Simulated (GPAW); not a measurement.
## Cost against accuracy in the optics of SrGe2N2 (model structure)

How far do the settings move the optical read-outs of SrGe2N2 (model structure)? The cell was made here by substitution or stacking, whether or not such a phase is known. The cell given below was relaxed beforehand with the unnamed code.

Main program and level: GPAW 26.7.0; DFT, revPBE, plane-wave PAW (GPAW data sets), scalar-relativistic, RPA, optical limit.

**1. Set-up**

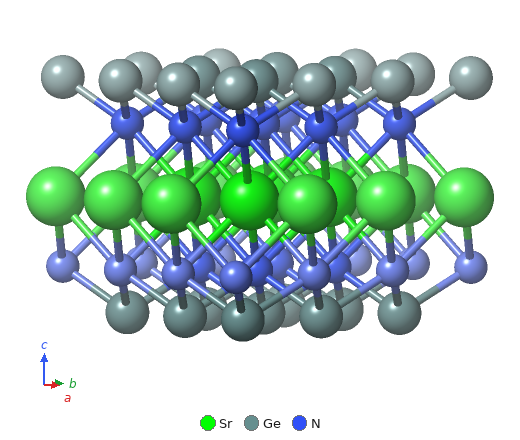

The cell as given, from the side, with the c axis up (strontium green, germanium teal, nitrogen blue). 2×2×1 cells are drawn. Some periodic images of atoms are drawn too.

The cell holds 5 atoms: 1 Sr, 2 Ge and 2 N. Its edges and angles: a = 3.313 Å, b = 3.313 Å, c = 21.807 Å, α = 90.0°, β = 90.0°, γ = 120.0°. All Pb replaced by Ge in a single layer of SrPb2N2. Vacuum lies along c.

Coordinates:

```xyz
5
Lattice="3.3134 0.0000 0.0000 -1.6567 2.8695 0.0000 0.0000 0.0000 21.8074" Properties=species:S:1:pos:R:3
Sr    1.6567    0.9565   10.9037
Ge    1.6567    2.8695    8.0637
Ge    0.0000    1.9130   13.7436
N     1.6567    2.8695   12.6555
N     0.0000    1.9130    9.1519
```

**2. Bands for the response**

The response needs many more empty bands than the density does.

This step: DFT, revPBE, plane-wave PAW (GPAW data sets), scalar-relativistic, bands at fixed density (GPAW 26.7.0).

nscf.py

```python
from ase.dft.bandgap import bandgap
from gpaw import GPAW, FermiDirac

calc = GPAW('gs.gpw').fixed_density(kpts={'size': (14, 14, 1), 'gamma': True}, nbands=49, convergence={'bands': 43},
                                    occupations=FermiDirac(0.001), txt='nscf.txt')
print('gap (eV)', bandgap(calc, output=None)[0])
print('direct gap (eV)', bandgap(calc, direct=True, output=None)[0])
calc.write('full.gpw', mode='all')
```

Started as:

```bash
> OMP_NUM_THREADS=1 python nscf.py
```

Numbers of over 12 decimals in the logs are rounded to 6 here.

The program printed:

```text
Diagonalizing LCAO Hamiltonian
Converting LCAO to pw mode
convergence criteria:
- Maximum integral of absolute [eigenst]ate change: 4e-08 eV^2 / valence electron
maximum number of iterations: 150

SCF iterations
|iter     |      energy | eigst |  dens |
|iter:   1||             | +3.19 |       |
|iter:   2||             | +1.84 |       |
|iter:   3||             | +0.85 |       |
[...]
|iter:  11||             | -6.15 |       |
|iter:  12||             | -6.82 |       |
|iter:  13||             | -7.42c|       |
SCF steps: 13
  __  _  _
 | _ |_)|_||  |
 |__||  | ||/\| - 26.7.0

Versions:
  Python: 3.12.14
  ASE:    3.29.0
  Numpy:  2.5.5
  Scipy:  1.18.1
  Libxc:  7.0.0

Input parameters:
  mode=PW(ecut=400.0),
  convergence={'bands': 43},
  gpts=array([ 16,  16, 105]),
  kpts=MonkhorstPack(size=(14, 14, 1), gamma=True),
  maxiter=150,
  nbands=49,
  occupations=Occupations(name='fermi-dirac', width=0.001, fixmagmom=False),
  parallel={},
  xc=XC(name='revPBE')

--- standard output ---
gap (eV) 1.570079
direct gap (eV) 1.695220
```

Elapsed: 5.5 min, on 1 thread of Arm Neoverse V2, shared host; peak memory 0.58 GiB.

This step gave:

| Quantity | Value |
| --- | --- |
| gap on the k-mesh | 1.570 eV |
| direct gap on the mesh | 1.695 eV |

**3. Dielectric function, RPA**

Local fields let the induced charge screen the field inside the cell, which as a rule lowers ε, most along directions where the density is uneven.

This step: DFT, revPBE, plane-wave PAW (GPAW data sets), scalar-relativistic, RPA, optical limit (GPAW 26.7.0).

df.py

```python
from gpaw.response.df import DielectricFunction

df = DielectricFunction('full.gpw', frequencies={'type': 'nonlinear', 'domega0': 0.03, 'omega2': 8},
                        ecut=50,
                        eta=0.2,
                        nbands=43,
                        truncation='2D',
                        txt='df.txt')
for direction in ['x', 'z']:
    df.get_polarizability(xc='RPA', direction=direction, filename=f'df_{direction}.csv')
```

Started as:

```bash
> OMP_NUM_THREADS=1 python df.py
```

The program printed:

```text
Using integrator: PointIntegrator
NonLinearFrequencyDescriptor(from 0.000 to 51.018 eV, 468 points)
Nonperiodic BCs:  [False False  True]
Using integrator: PointIntegrator
NonLinearFrequencyDescriptor(from 0.000 to 51.018 eV, 468 points)
Nonperiodic BCs:  [False False  True]

Calculating chi0 body with:
    Ground state adapter containing:
    Number of spins: 1
    Number of kpoints: 196
    Number of irreducible kpoints: 100
    Number of completely occupied states: 14
    Number of partially occupied states: 14

    Linear response parametrization:
    q_c: [0.0, 0.0, 0.0]
[...]
Calculating chi0 optical extensions with:
    Ground state adapter containing:
    Number of spins: 1
    Number of kpoints: 196
    Number of irreducible kpoints: 100
    Number of completely occupied states: 14
    Number of partially occupied states: 14

    Linear response parametrization:
    Number of frequency points: 468
    Planewave cutoff: 50.0
    Number of bands: 43
    Number of planewaves: 151
    Broadening (eta): 0.2
Integrating chi0 head and wings.

Symmetries of q_c:
    Direct symmetries (Uq -> q): 1
    Indirect symmetries (TUq -> q): 1
In total 2 allowed symmetries.

100 groups of equivalent kpoints. 48.979592% reduction.

Integral kind: spectral function wings
```

The job ended after 45 s (1 thread; peak memory 0.79 GiB).

Read-outs, printed or worked out from the files:

- static polarisability along x: 5.400 Å

The absorbance of the free sheet, E ∥ x has structure finer than the step of the table below, so its rows give means over 0.5 eV, whole bins alone (the curve runs from 0 to 11.1 eV). Peaks (eV: height): 3.89: 19.5, 4.89: 21.0, 6.60: 19.6.

Sum at mesh points, not converged in k; values under the direct gap are tails of Lorentzian lines. Table of absorbance of the free sheet, E ∥ x by photon energy; means over each step:

```
photon energy (eV)  absorbance of the free sheet, E ∥ x (%)
               0.5                                   0.0203
               1.0                                   0.0866
               1.5                                    0.249
               2.0                                    0.726
               2.5                                     2.44
               3.0                                     7.75
               3.5                                     14.2
               4.0                                     18.4
               4.5                                     18.2
               5.0                                     20.0
               5.5                                     18.8
               6.0                                     17.9
               6.5                                     18.3
               7.0                                     16.9
               7.5                                     14.3
               8.0                                     11.8
               8.5                                     10.2
               9.0                                     9.26
               9.5                                     9.89
              10.0                                     8.65
              10.5                                     7.09
```

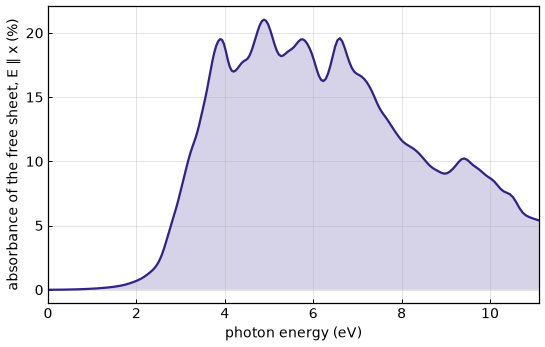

Absorbance of the free sheet, E ∥ x, plotted against photon energy.

**4. Local-field cutoff, 130 eV**

The size of the dielectric matrix is changed.

df.py

```python
from gpaw.response.df import DielectricFunction

df = DielectricFunction('full.gpw', frequencies={'type': 'nonlinear', 'domega0': 0.03, 'omega2': 8},
                        ecut=130,
                        eta=0.2,
                        nbands=43,
                        truncation='2D',
                        txt='df.txt')
for direction in ['z']:
    df.get_polarizability(xc='RPA', direction=direction, filename=f'df_{direction}.csv')
```

Started as:

```bash
> OMP_NUM_THREADS=1 python df.py
```

The program printed:

```text
Using integrator: PointIntegrator
NonLinearFrequencyDescriptor(from 0.000 to 51.018 eV, 468 points)
Nonperiodic BCs:  [False False  True]
Using integrator: PointIntegrator
NonLinearFrequencyDescriptor(from 0.000 to 51.018 eV, 468 points)
Nonperiodic BCs:  [False False  True]

Calculating chi0 body with:
    Ground state adapter containing:
    Number of spins: 1
    Number of kpoints: 196
    Number of irreducible kpoints: 100
    Number of completely occupied states: 14
    Number of partially occupied states: 14

    Linear response parametrization:
    q_c: [0.0, 0.0, 0.0]
[...]
Calculating chi0 optical extensions with:
    Ground state adapter containing:
    Number of spins: 1
    Number of kpoints: 196
    Number of irreducible kpoints: 100
    Number of completely occupied states: 14
    Number of partially occupied states: 14

    Linear response parametrization:
    Number of frequency points: 468
    Planewave cutoff: 130.0
    Number of bands: 43
    Number of planewaves: 671
    Broadening (eta): 0.2
Integrating chi0 head and wings.

Symmetries of q_c:
    Direct symmetries (Uq -> q): 1
    Indirect symmetries (TUq -> q): 1
In total 2 allowed symmetries.

100 groups of equivalent kpoints. 48.979592% reduction.

Integral kind: spectral function wings
```

It took 4.4 min on 1 thread; peak memory 9.8 GiB.

The runs together. Im polarisability per area against photon energy; read off at these points:

```
photon energy (eV)  base run (Å)  local-field cutoff, 130 eV (Å)
               0.0             0                               0
               1.0       0.00303                         0.00296
               2.0        0.0225                          0.0215
               3.0        0.0383                          0.0372
               4.0        0.0810                          0.0807
               5.0        0.0911                          0.0912
               6.0         0.154                           0.153
               7.0         0.188                           0.187
               7.6         0.219                           0.218
               8.0         0.183                           0.184
               9.0         0.153                           0.156
              10.0         0.174                           0.174
              11.0         0.257                           0.257
```

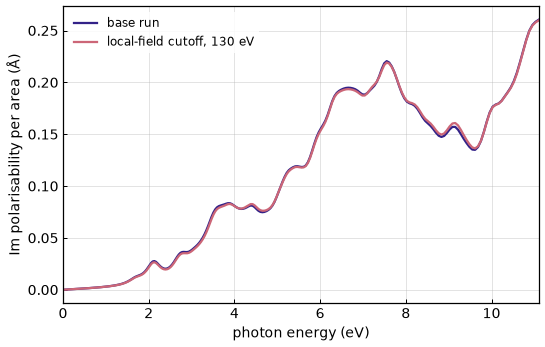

Im polarisability per area against photon energy.

The Im polarisability per area (base run) has a distinct peak at 7.55 eV. 

**5. Scissors of 2 eV**

A scissors shift moves all empty bands up rigidly, as a cheap stand-in for the quasiparticle correction.

df.py

```python
from gpaw.response.df import DielectricFunction

df = DielectricFunction('full.gpw', frequencies={'type': 'nonlinear', 'domega0': 0.03, 'omega2': 8},
                        ecut=50,
                        eta=0.2,
                        nbands=43,
                        truncation='2D',
                        eshift=2,
                        txt='df.txt')
for direction in ['x']:
    df.get_polarizability(xc='RPA', direction=direction, filename=f'df_{direction}.csv')
```

Started as:

```bash
> OMP_NUM_THREADS=1 python df.py
```

The program printed:

```text
Using integrator: PointIntegrator
NonLinearFrequencyDescriptor(from 0.000 to 51.018 eV, 468 points)
Nonperiodic BCs:  [False False  True]
Using integrator: PointIntegrator
NonLinearFrequencyDescriptor(from 0.000 to 51.018 eV, 468 points)
Nonperiodic BCs:  [False False  True]

Calculating chi0 body with:
    Ground state adapter containing:
    Number of spins: 1
    Number of kpoints: 196
    Number of irreducible kpoints: 100
    Number of completely occupied states: 14
    Number of partially occupied states: 14

    Linear response parametrization:
    q_c: [0.0, 0.0, 0.0]
[...]
Calculating chi0 optical extensions with:
    Ground state adapter containing:
    Number of spins: 1
    Number of kpoints: 196
    Number of irreducible kpoints: 100
    Number of completely occupied states: 14
    Number of partially occupied states: 14

    Linear response parametrization:
    Number of frequency points: 468
    Planewave cutoff: 50.0
    Number of bands: 43
    Number of planewaves: 151
    Broadening (eta): 0.2
Integrating chi0 head and wings.

Symmetries of q_c:
    Direct symmetries (Uq -> q): 1
    Indirect symmetries (TUq -> q): 1
In total 2 allowed symmetries.

100 groups of equivalent kpoints. 48.979592% reduction.

Integral kind: spectral function wings
```

The job ended after 43 s (1 thread; peak memory 0.79 GiB).

Read-outs, printed or worked out from the files:

- static polarisability along x: 3.868 Å

The absorbance of the free sheet has structure finer than the step of the table below, so its rows give means over 0.5 eV, whole bins alone (the curve runs from 0 to 11.1 eV). Peaks (eV: height): base run 3.89: 19.5, 4.89: 21.0, 6.60: 19.6; scissors of 2 eV 5.92: 26.6, 6.87: 27.1, 8.58: 24.2.

The runs together. The absorbance of the free sheet by photon energy; means over each step:

```
photon energy (eV)  base run (%)  scissors of 2 eV (%)
               0.5        0.0203               0.00590
               1.0        0.0866                0.0232
               1.5         0.249                0.0553
               2.0         0.726                 0.109
               2.5          2.44                 0.198
               3.0          7.75                 0.352
               3.5          14.2                 0.666
               4.0          18.4                  1.52
               4.5          18.2                  4.32
               5.0          20.0                  12.2
               5.5          18.8                  20.5
               6.0          17.9                  25.1
               6.5          18.3                  24.3
               7.0          16.9                  25.8
               7.5          14.3                  23.9
               8.0          11.8                  22.6
               8.5          10.2                  22.8
               9.0          9.26                  21.0
               9.5          9.89                  17.6
              10.0          8.65                  14.4
              10.5          7.09                  12.4
```

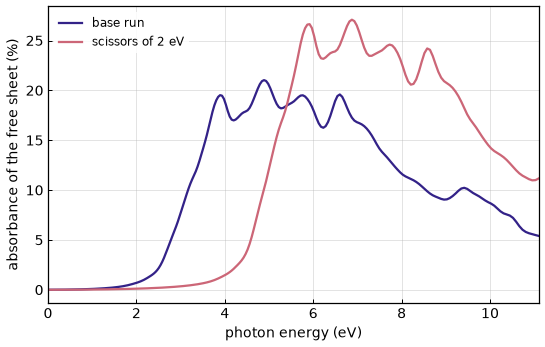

Absorbance of the free sheet, plotted against photon energy.

The static polarisability goes from 5.40 to 3.87 Å, at about the same cost with the bands' step included (this step alone took 43 s, against 45 s). The two runs hold different numbers of directions, so their times don't compare closely.

**6. Fewer bands**

How many empty bands does the window need?

Changes to df.py since step 5:

```diff
@@ -5,5 +5,4 @@
                         eta=0.2,
-                        nbands=43,
+                        nbands=23,
                         truncation='2D',
-                        eshift=2,
                         txt='df.txt')
```

Started as:

```bash
> OMP_NUM_THREADS=1 python df.py
```

The program printed:

```text
Using integrator: PointIntegrator
NonLinearFrequencyDescriptor(from 0.000 to 42.611 eV, 444 points)
Nonperiodic BCs:  [False False  True]
Using integrator: PointIntegrator
NonLinearFrequencyDescriptor(from 0.000 to 42.611 eV, 444 points)
Nonperiodic BCs:  [False False  True]

Calculating chi0 body with:
    Ground state adapter containing:
    Number of spins: 1
    Number of kpoints: 196
    Number of irreducible kpoints: 100
    Number of completely occupied states: 14
    Number of partially occupied states: 14

    Linear response parametrization:
    q_c: [0.0, 0.0, 0.0]
[...]
Calculating chi0 optical extensions with:
    Ground state adapter containing:
    Number of spins: 1
    Number of kpoints: 196
    Number of irreducible kpoints: 100
    Number of completely occupied states: 14
    Number of partially occupied states: 14

    Linear response parametrization:
    Number of frequency points: 444
    Planewave cutoff: 50.0
    Number of bands: 23
    Number of planewaves: 151
    Broadening (eta): 0.2
Integrating chi0 head and wings.

Symmetries of q_c:
    Direct symmetries (Uq -> q): 1
    Indirect symmetries (TUq -> q): 1
In total 2 allowed symmetries.

100 groups of equivalent kpoints. 48.979592% reduction.

Integral kind: spectral function wings
```

The job ended after 21 s (1 thread; peak memory 0.76 GiB).

Numbers from this step:

| Quantity | Value |
| --- | --- |
| static polarisability along x | 5.103 Å |

The runs together. Absorbance of the free sheet against photon energy; read off at these points:

```
photon energy (eV)  base run (%)  fewer bands (%)
               0.0             0                0
               1.0        0.0831           0.0822
               2.0         0.693            0.684
               3.0          7.69             7.60
               4.0          18.9             19.0
               5.0          20.5             20.6
               6.0          18.1                -
               6.6          19.6                -
               7.0          16.8                -
               8.0          11.6                -
               9.0          9.06                -
              10.0          8.69                -
              11.0          5.52                -
```

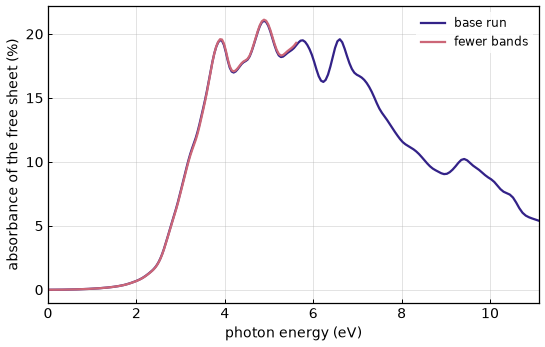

Absorbance of the free sheet against photon energy.

The static polarisability goes from 5.40 to 5.10 Å, at about the same cost with the bands' step included (this step alone took 21 s, against 45 s). The two runs hold different numbers of directions, so their times don't compare closely.

**7. Coarser mesh, 8×8×1**

A change of the response mesh tests the sum over the zone.

This step: DFT, revPBE, plane-wave PAW (GPAW data sets), scalar-relativistic, bands at fixed density (GPAW 26.7.0).

Changes to nscf.py since step 2:

```diff
@@ -3,3 +3,3 @@
 
-calc = GPAW('gs.gpw').fixed_density(kpts={'size': (14, 14, 1), 'gamma': True}, nbands=49, convergence={'bands': 43},
+calc = GPAW('gs.gpw').fixed_density(kpts={'size': (8, 8, 1), 'gamma': True}, nbands=49, convergence={'bands': 43},
                                     occupations=FermiDirac(0.001), txt='nscf.txt')
```

Started as:

```bash
> OMP_NUM_THREADS=1 python nscf.py
```

The program printed:

```text
Diagonalizing LCAO Hamiltonian
Converting LCAO to pw mode
convergence criteria:
- Maximum integral of absolute [eigenst]ate change: 4e-08 eV^2 / valence electron
maximum number of iterations: 150

SCF iterations
|iter     |      energy | eigst |  dens |
|iter:   1||             | +3.19 |       |
|iter:   2||             | +1.84 |       |
|iter:   3||             | +0.85 |       |
[...]
|iter:  12||             | -6.41 |       |
|iter:  13||             | -7.06 |       |
|iter:  14||             | -7.63c|       |
SCF steps: 14
  __  _  _
 | _ |_)|_||  |
 |__||  | ||/\| - 26.7.0

Versions:
  Python: 3.12.14
  ASE:    3.29.0
  Numpy:  2.5.5
  Scipy:  1.18.1
  Libxc:  7.0.0

Input parameters:
  mode=PW(ecut=400.0),
  convergence={'bands': 43},
  gpts=array([ 16,  16, 105]),
  kpts=MonkhorstPack(size=(8, 8, 1), gamma=True),
  maxiter=150,
  nbands=49,
  occupations=Occupations(name='fermi-dirac', width=0.001, fixmagmom=False),
  parallel={},
  xc=XC(name='revPBE')

--- standard output ---
gap (eV) 1.570079
direct gap (eV) 1.695220
```

Wall time 1.9 min (1 thread); peak memory 0.32 GiB.

(Continued in part 2 of 2.)

[Machine, clock and banner lines and Python warnings are left out of the logs.]

[Logs are printed without paths, hosts, clocks, repeated set-up lines and the standing remarks that a program may print on its own settings, such as how far it seeks lower states.]

[Hosts, paths, dates, database ids (printed as entryN), source tags and the programs' standing remarks are cut or masked in the printed files.]
